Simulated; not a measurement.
# Ca: single points about a listed cell

A set of self-consistent runs on Ca under further strains and shifts, distortions that keep the symmetry, other functionals, to map its energy surface near the listed cell.

Program: an electronic-structure code. Level of theory: DFT PBEsol, scalar-relativistic, plane waves, PAW. These are calculated values, not measurements.

**1. The starting structure**

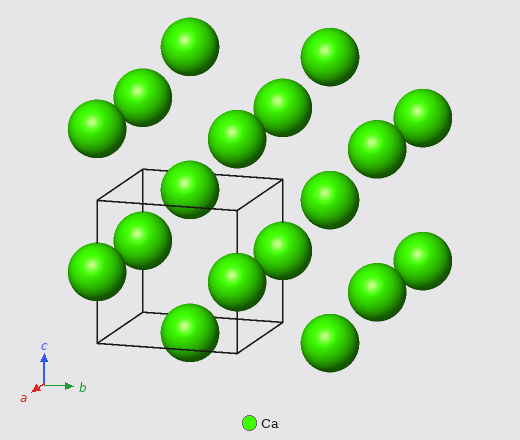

Start, viewed slightly off an axis; calcium green. 1×2×2 cells are drawn. Atoms on the faces are drawn again on the opposite ones. The cell drawn here is the conventional one.

Structure file:

```cif
data_structure
_symmetry_space_group_name_H-M 'P 1'
_symmetry_Int_Tables_number 1
_cell_length_a 3.8143
_cell_length_b 3.8143
_cell_length_c 3.8143
_cell_angle_alpha 109.360
_cell_angle_beta 109.360
_cell_angle_gamma 109.694
_cell_volume 42.72
loop_
_atom_site_label
_atom_site_type_symbol
_atom_site_fract_x
_atom_site_fract_y
_atom_site_fract_z
_atom_site_occupancy
Ca1 Ca 0.50000 0.50000 0.00000 1
```

The structure comes from the Materials Project (structure only).

**2. A change within the space group**

Against the listed cell: strain xx, yy, zz, yz, xz, xy = +2.9, +2.9, -0.1, +0.0, +0.0, +0.0 %.

File input.yaml:

```yaml
crystal:
  lattice:
    - [-2.2689573774, 2.2689573774, 2.1937210449]
    - [2.2689573774, -2.2689573774, 2.1937210449]
    - [2.2689573774, 2.2689573774, -2.1937210449]
  atoms:
    - { symbol: Ca, position: [0.5, 0.5, 0.0] }
basis:
  ecutwfc: 420
kpoints:
  mp_grid: { grid: [14, 14, 14] }
hamiltonian:
  xc: pbesol
scf:
  occupations: { method: gaussian, width: 0.1 }
output:
  forces: true
  stress: true
  eigenvalues: true
```

Command:

```sh
$ dft run input.yaml --threads 1 --pin off --max-ram 1331MiB --backend cpu --events-out ev --progress --plain --runs-dir out
```

Log, cut to the lines that bear on the results:

```text
Warning: RAYON_NUM_THREADS=1 ignored (pool sized by the plan → 1); use --threads N
[...]
Pseudopotentials: kind: paw
Pseudopotential: Ca, paw, valence charge 10, recommended cutoff 420 eV (normal), Ca.paw
Functional definition: PBEsol
[...]
Crystal: 1 atoms, lattice volume = 45.175 Å³
Basis set: ecut = 420 eV, 919 PW (Γ), exchange–correlation on 54×54×54 points (8 copies of the dense FFT grid, shifted against one another)
Bands: 9, of which v1, the nominal top of the filled ones, is band 5 counted from 1 (4 counted from 0)
Symmetry: 16 space group operations
Space group: I4/mmm (ITA 139), of the structure as read, at distance tolerance 3.6e-5 Å
k-points: 244 of 2744
[...]
SCF iter   1: F=—  HF=-1793.695532 eV  |F-HF|=—  |Δ(HF+E_count)|=         —  Δρ=2.29e-3  dr2=2.58e-3  ethr=1.77e-3  ⟨swp⟩=5.9  Hψ=17991  notcnv=0
[...]
SCF iter   6: F=-1793.694566 eV  HF=-1793.694566 eV  |F-HF|=4.66e-10  |Δ(HF+E_count)|=   4.26e-9  Δρ=1.32e-6  dr2=5.43e-10  ethr=9.30e-10  ⟨swp⟩=2.4  Hψ=7627  notcnv=0
[...]
SCF converged after 6 iterations
Free energy (F): -1793.694566 eV
[...]
E sigma→0 (E₀):  -1793.690468 eV
Entropy (-TS):   -0.008195 eV (-8.195 meV/atom)
Fermi energy:    4.470246 eV
[...]
--- Forces (eV/Å), atoms counted from 1 ---
  atom   1  Ca     0.00000000    -0.00000000     0.00000000
[...]
--- Stress (GPa, compression-positive) ---
       -1.585187       0.000000       0.000000
        0.000000      -1.585187      -0.000000
        0.000000       0.000000      -1.644275
  P = ⅓ Tr σ = -1.6049 GPa (-16.049 kbar)
--- Band table (eV; the first three rows and the last of 244) ---
  k-point 0: bands = ["-37.6024", "-18.6035", "-18.5989", "-18.5989", "0.5136", "6.5522", "6.6974", "6.6974", "7.5440"]
[...]
```

It took 10 s on 1 thread of an x86-64 CPU, shared host; peak memory 0.39 GiB.

**3. Changed: ecutwfc 350 eV**

Edit input.yaml of step 2 so:

```diff
@@ -8,3 +8,3 @@
 basis:
-  ecutwfc: 420
+  ecutwfc: "350 eV"
 kpoints:
@@ -17,3 +17,3 @@
   forces: true
+  eigenvalues: true
   stress: true
-  eigenvalues: true
```

Command:

```sh
$ dft run input.yaml --threads 1 --pin off --max-ram 1331MiB --backend cpu --events-out ev --progress --plain --runs-dir out
```

Log, cut to the lines that bear on the results:

```text
Warning: basis.ecutwfc = 350 eV is below the records' recommended 420 eV, and the density's cutoff is lower with it unless basis.ecutrho_ratio is high enough to keep the records' density cutoff: compare with a run at a higher cutoff
Warning: RAYON_NUM_THREADS=1 ignored (pool sized by the plan → 1); use --threads N
[...]
[... 3 set-up lines as earlier in the session ...]
[...]
Crystal: 1 atoms, lattice volume = 45.175 Å³
Basis set: ecut = 350 eV, 659 PW (Γ), exchange–correlation on 48×48×48 points (8 copies of the dense FFT grid, shifted against one another)
Bands: 9, of which v1, the nominal top of the filled ones, is band 5 counted from 1 (4 counted from 0)
[... 2 set-up lines as earlier in the session ...]
k-points: 244 of 2744
[...]
SCF iter   1: F=—  HF=-1793.694707 eV  |F-HF|=—  |Δ(HF+E_count)|=         —  Δρ=2.29e-3  dr2=2.63e-3  ethr=1.77e-3  ⟨swp⟩=5.9  Hψ=17876  notcnv=0
[...]
SCF iter   6: F=-1793.693661 eV  HF=-1793.693661 eV  |F-HF|=4.72e-10  |Δ(HF+E_count)|=   1.04e-8  Δρ=1.33e-6  dr2=4.67e-10  ethr=1.00e-9  ⟨swp⟩=4.5  Hψ=10021  notcnv=0
[...]
SCF converged after 6 iterations
Free energy (F): -1793.693661 eV
[...]
E sigma→0 (E₀):  -1793.689565 eV
Entropy (-TS):   -0.008193 eV (-8.193 meV/atom)
Fermi energy:    4.470441 eV
[...]
--- Forces (eV/Å), atoms counted from 1 ---
  atom   1  Ca     0.00000000     0.00000000     0.00000000
[...]
--- Stress (GPa, compression-positive) ---
       -1.578420       0.000000       0.000000
        0.000000      -1.578420      -0.000000
       -0.000000      -0.000000      -1.637655
  P = ⅓ Tr σ = -1.5982 GPa (-15.982 kbar)
--- Band table (eV; the first three rows and the last of 244) ---
  k-point 0: bands = ["-37.6042", "-18.6042", "-18.5996", "-18.5996", "0.5137", "6.5529", "6.6983", "6.6983", "7.5449"]
[...]
```

Wall time 9.9 s (1 thread of an x86-64 CPU, shared host); peak memory 0.36 GiB.

```
    run     ending  energy change  pressure (GPa)  gap (eV)  force (eV/Å)  cycles   time
 step 2  converged              0            -1.6      0.00          0.00       6   10 s
variant  converged  +0.9 meV/atom            -1.6      0.00          0.00       6  9.9 s
```

Changing the cutoff moves the energy by +0.9 meV/atom. The lower cutoff gives the higher energy: the smaller basis describes the state less well. The log warns that the cutoff is under what these potentials recommend, so the shift is basis error.

**4. A distortion that keeps the symmetry**

What differs from the listed cell: strain xx, yy, zz, yz, xz, xy = +0.6, +0.6, +2.1, +0.0, +0.0, +0.0 %.

File input.yaml:

```yaml
crystal:
  lattice:
    - [-2.2180612482, 2.2180612482, 2.2418598815]
    - [2.2180612482, -2.2180612482, 2.2418598815]
    - [2.2180612482, 2.2180612482, -2.2418598815]
  atoms:
    - { symbol: Ca, position: [0.5, 0.5, 0.0] }
basis:
  ecutwfc: 420
kpoints:
  mp_grid: { grid: [12, 12, 12] }
hamiltonian:
  xc: pbesol
scf:
  occupations: { method: gaussian, width: 0.1 }
output:
  forces: true
  stress: true
  eigenvalues: true
```

Command:

```sh
$ dft run input.yaml --threads 1 --pin off --max-ram 1331MiB --backend cpu --events-out ev --progress --plain --runs-dir out
```

Log, cut to the lines that bear on the results:

```text
Warning: RAYON_NUM_THREADS=1 ignored (pool sized by the plan → 1); use --threads N
[...]
[... 3 set-up lines as earlier in the session ...]
[...]
Crystal: 1 atoms, lattice volume = 44.118 Å³
Basis set: ecut = 420 eV, 887 PW (Γ), exchange–correlation on 54×54×54 points (8 copies of the dense FFT grid, shifted against one another)
Bands: 9, of which v1, the nominal top of the filled ones, is band 5 counted from 1 (4 counted from 0)
[... 1 set-up line as earlier in the session ...]
Space group: I4/mmm (ITA 139), of the structure as read, at distance tolerance 3.5e-5 Å
k-points: 163 of 1728
[...]
SCF iter   1: F=—  HF=-1793.703966 eV  |F-HF|=—  |Δ(HF+E_count)|=         —  Δρ=2.31e-3  dr2=2.47e-3  ethr=1.77e-3  ⟨swp⟩=5.9  Hψ=12023  notcnv=0
[...]
SCF iter   6: F=-1793.703067 eV  HF=-1793.703067 eV  |F-HF|=3.84e-10  |Δ(HF+E_count)|=   1.06e-8  Δρ=1.22e-6  dr2=4.58e-10  ethr=9.55e-10  ⟨swp⟩=2.1  Hψ=4932  notcnv=0
[...]
SCF converged after 6 iterations
Free energy (F): -1793.703067 eV
[...]
E sigma→0 (E₀):  -1793.698491 eV
Entropy (-TS):   -0.009152 eV (-9.152 meV/atom)
Fermi energy:    4.632815 eV
[...]
--- Forces (eV/Å), atoms counted from 1 ---
  atom   1  Ca     0.00000000    -0.00000000    -0.00000000
[...]
--- Stress (GPa, compression-positive) ---
       -1.310810      -0.000000      -0.000000
       -0.000000      -1.310810      -0.000000
       -0.000000       0.000000      -1.290757
  P = ⅓ Tr σ = -1.3041 GPa (-13.041 kbar)
--- Band table (eV; the first three rows and the last of 163) ---
  k-point 0: bands = ["-37.3882", "-18.3849", "-18.3849", "-18.3834", "0.6262", "6.8213", "6.8213", "6.8669", "7.8249"]
[...]
```

Run time: 8.2 s. Hardware: 1 thread of an x86-64 CPU, shared host; peak memory 0.36 GiB.

**5. Variant: ecutrho_ratio 6**

Edit input.yaml of step 4 so:

```diff
@@ -9,2 +9,3 @@
   ecutwfc: 420
+  ecutrho_ratio: 6
 kpoints:
@@ -17,3 +18,3 @@
   forces: true
+  eigenvalues: true
   stress: true
-  eigenvalues: true
```

Command:

```sh
$ dft run input.yaml --threads 1 --pin off --max-ram 1331MiB --backend cpu --events-out ev --progress --plain --runs-dir out
```

Log, cut to the lines that bear on the results:

```text
Warning: RAYON_NUM_THREADS=1 ignored (pool sized by the plan → 1); use --threads N
[...]
[... 3 set-up lines as earlier in the session ...]
[...]
Crystal: 1 atoms, lattice volume = 44.118 Å³
Basis set: ecut = 420 eV, 887 PW (Γ), exchange–correlation on 64×64×64 points (8 copies of the dense FFT grid, shifted against one another)
Bands: 9, of which v1, the nominal top of the filled ones, is band 5 counted from 1 (4 counted from 0)
[... 2 set-up lines as earlier in the session ...]
k-points: 163 of 1728
[...]
SCF iter   1: F=—  HF=-1793.703972 eV  |F-HF|=—  |Δ(HF+E_count)|=         —  Δρ=2.32e-3  dr2=2.47e-3  ethr=1.77e-3  ⟨swp⟩=5.9  Hψ=12023  notcnv=0
[...]
SCF iter   6: F=-1793.703067 eV  HF=-1793.703067 eV  |F-HF|=3.61e-10  |Δ(HF+E_count)|=   1.05e-8  Δρ=1.24e-6  dr2=4.85e-10  ethr=9.46e-10  ⟨swp⟩=2.1  Hψ=4926  notcnv=0
[...]
SCF converged after 6 iterations
Free energy (F): -1793.703067 eV
[...]
E sigma→0 (E₀):  -1793.698491 eV
Entropy (-TS):   -0.009152 eV (-9.152 meV/atom)
Fermi energy:    4.632815 eV
[...]
--- Forces (eV/Å), atoms counted from 1 ---
  atom   1  Ca     0.00000000    -0.00000000    -0.00000000
[...]
--- Stress (GPa, compression-positive) ---
       -1.310809       0.000000       0.000000
        0.000000      -1.310809      -0.000000
        0.000000       0.000000      -1.290756
  P = ⅓ Tr σ = -1.3041 GPa (-13.041 kbar)
--- Band table (eV; the first three rows and the last of 163) ---
  k-point 0: bands = ["-37.3882", "-18.3849", "-18.3849", "-18.3834", "0.6262", "6.8213", "6.8213", "6.8669", "7.8249"]
[...]
```

It took 8.5 s on 1 thread of an x86-64 CPU, shared host; peak memory 0.37 GiB.

```
    run     ending  energy change  pressure (GPa)  gap (eV)  force (eV/Å)  cycles   time
 step 4  converged              0            -1.3      0.00          0.00       6  8.2 s
variant  converged   0.0 meV/atom            -1.3      0.00          0.00       6  8.5 s
```

Changing the numerical grids hardly moves the energy: 0.0 meV/atom.

**6. Another functional, on a distorted cell: r2SCAN**

The change: strain xx, yy, zz, yz, xz, xy = +0.4, +0.4, +0.4, +0.0, +0.0, +0.0 %.

File input.yaml:

```yaml
crystal:
  lattice:
    - [-2.2149519093, 2.2149519093, 2.2058216375]
    - [2.2149519093, -2.2149519093, 2.2058216375]
    - [2.2149519093, 2.2149519093, -2.2058216375]
  atoms:
    - { symbol: Ca, position: [0.5, 0.5, 0.0] }
basis:
  ecutwfc: 500
kpoints:
  mp_grid: { grid: [14, 14, 14] }
hamiltonian:
  xc: r2scan
scf:
  occupations: { method: gaussian, width: 0.1 }
output:
  forces: true
  stress: true
  eigenvalues: true
```

Command:

```sh
$ dft run input.yaml --threads 1 --pin off --max-ram 1331MiB --backend cpu --events-out ev --progress --plain --runs-dir out
```

Log, cut to the lines that bear on the results:

```text
Warning: RAYON_NUM_THREADS=1 ignored (pool sized by the plan → 1); use --threads N
[...]
[... 1 set-up line as earlier in the session ...]
Pseudopotential: Ca, paw, valence charge 10, recommended cutoff 500 eV (meta_gga), Ca.paw
Functional definition: r2SCAN
[...]
Crystal: 1 atoms, lattice volume = 43.287 Å³
Basis set: ecut = 500 eV, 1061 PW (Γ), exchange–correlation on 120×120×120 points (64 copies of the dense FFT grid, shifted against one another)
Bands: 9, of which v1, the nominal top of the filled ones, is band 5 counted from 1 (4 counted from 0)
[... 2 set-up lines as earlier in the session ...]
k-points: 244 of 2744
[...]
SCF iter   1: F=—  HF=-1821.644684 eV  |F-HF|=—  |Δ(HF+E_count)|=         —  Δρ=4.69e-3  dr2=1.04e-2  dr2_τ=1.09e-3  ethr=1.77e-3  ⟨swp⟩=5.9  Hψ=17978  notcnv=0
[...]
SCF iter   6: F=-1821.661268 eV  HF=-1821.661268 eV  |F-HF|=5.38e-9  |Δ(HF+E_count)|=   4.20e-7  Δρ=3.91e-6  dr2=5.95e-9  dr2_τ=7.45e-10  ethr=1.00e-9  ⟨swp⟩=5.0  Hψ=11514  notcnv=0
[...]
SCF converged after 6 iterations
Free energy (F): -1821.661268 eV
[...]
E sigma→0 (E₀):  -1821.657525 eV
Entropy (-TS):   -0.007487 eV (-7.487 meV/atom)
Fermi energy:    4.840936 eV
[...]
--- Forces (eV/Å), atoms counted from 1 ---
  atom   1  Ca     0.00000000     0.00000000     0.00000000
[...]
--- Stress (GPa, compression-positive) ---
        0.014951      -0.000000      -0.000000
       -0.000000       0.014951      -0.000000
       -0.000000      -0.000000       0.009084
  P = ⅓ Tr σ = 0.0130 GPa (0.130 kbar)
--- Band table (eV; the first three rows and the last of 244) ---
  k-point 0: bands = ["-39.0676", "-19.0924", "-19.0919", "-19.0919", "0.5585", "7.4508", "7.4701", "7.4701", "8.5198"]
[...]
```

Wall time 23 s (1 thread of an x86-64 CPU, shared host); peak memory 0.53 GiB.

**7. All points side by side**

| step | case | energy (meV/atom) | pressure (GPa) | largest force (eV/Å) | gap on the mesh (eV) |
| --- | --- | --- | --- | --- | --- |
| 2 | a change within the space group | +0.0 | -1.6 | 0.00 | 0.00 |
| 4 | a distortion that keeps the symmetry | -8.0* | -1.3 | 0.00 | 0.00 |
| 6 | another functional, on a distorted cell: r2SCAN | n/a | 0.0 | 0.00 | 0.00 |

Energies are counted from step 2, with the smearing taken to zero; a star marks another k mesh, which can shift energies by itself, so starred rows don't rank against the others. Other atoms or functionals have another zero of energy (n/a). A gap of 0.00 means none on the mesh at this level.

In words: The distorted cells of the listed formula and level show no gap on the mesh.
